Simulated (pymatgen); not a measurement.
# X-ray and neutron powder patterns of In₂Co

In₂Co in the orthorhombic space group Fddd, with a = 5.282 Å, b = 9.402 Å and c = 17.846 Å. The two patterns below are simulations from the same structure, for Ag Kα radiation (0.5609 Å) and neutrons of 1 Å (without magnetic scattering). The axis d doesn’t depend on the wavelength, so lines of the same planes stand at the same place.

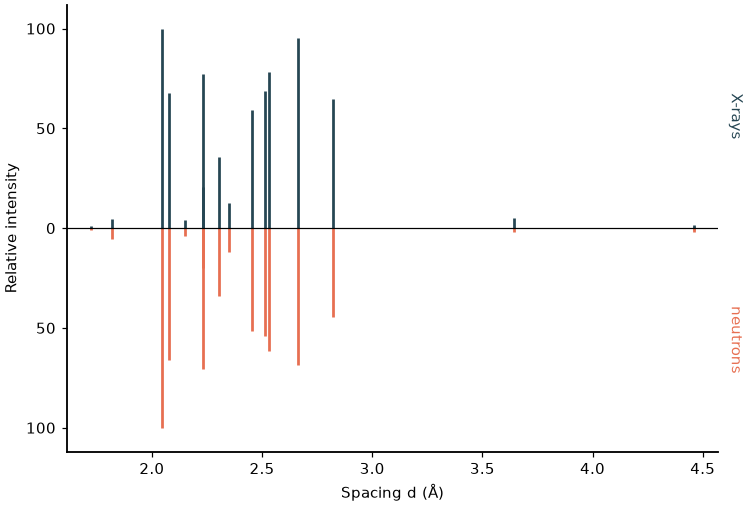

(224), at d = 2.046 Å, is the strongest line with both in the range shown. (131) goes from 95 % with X-rays to 69 % with neutrons. X-rays scatter from electrons, so In with 49 of them outweighs Co with 27, and the atoms' scattering falls off towards small d. Neutrons scatter from nuclei, without such a fall-off, and with scattering lengths that have nothing to do with the number of electrons: 4.1 fm for In and 2.5 fm for Co. The X-ray pattern was computed with a B factor of 0.8 Å², the neutron pattern with B factors of 1.1 to 1.7 Å². Both patterns are scaled to their strongest line in the range shown; lines under about 1 % are missing.

Wall times of the underlying runs (pymatgen, In2Co), all on 1 thread of Arm Neoverse V2, shared host:

| run | wall time |
| --- | --- |
| X-ray powder pattern | 1.3 s |
| neutron powder pattern | 1.2 s |
